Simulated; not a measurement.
# Reflection and absorption of Ba₂NH

Ba₂NH (space group R3̄m, No. 166); a = 4.026 Å and c = 20.493 Å. The run used PBE, for independent particles, on a mesh of 10 × 10 × 10 k-points, with Gaussian lines of 0.25 eV full width. The curves follow from the dielectric function for the field across the optic axis.

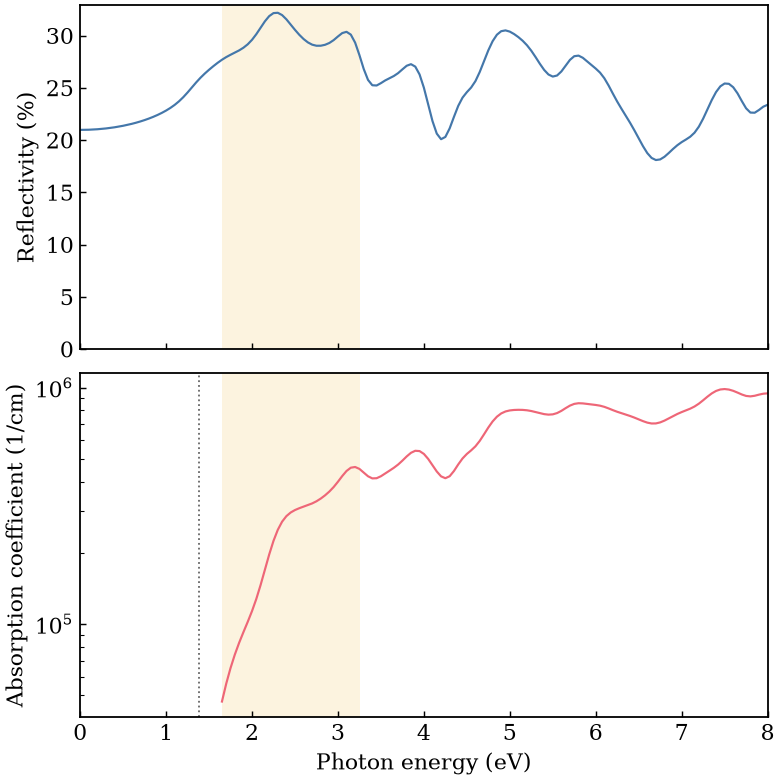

At normal incidence a surface in air reflects 22.8 % of light of 1.0 eV. The dotted line marks the smallest vertical gap on the mesh, 1.38 eV. The absorption curve is drawn from 1.6 eV on, since nearer the gap the width of the lines shapes it. At 2.5 eV the coefficient is 300000 per cm, so the intensity falls to 1/e within 32.9 nm. Visible light is shaded.

Weak waves in the curves can still stem from the k-mesh. The attraction between electron and hole is left out; it would move strength to lower energies. Local fields are left out too. PBE as a rule gives too small a gap, so direct absorption probably starts at a higher energy in the real crystal.

Values given without a source come from calculations.

Run time: 78 s on 4 threads of Intel Xeon Platinum 8259CL at 2.50GHz (Skylake/Cascade Lake), shared host (SCF and optical response, PBE, Ba2HN, 4 atoms, k-mesh 7×7×7, cutoff 420 eV, dense mesh 10×10×10).
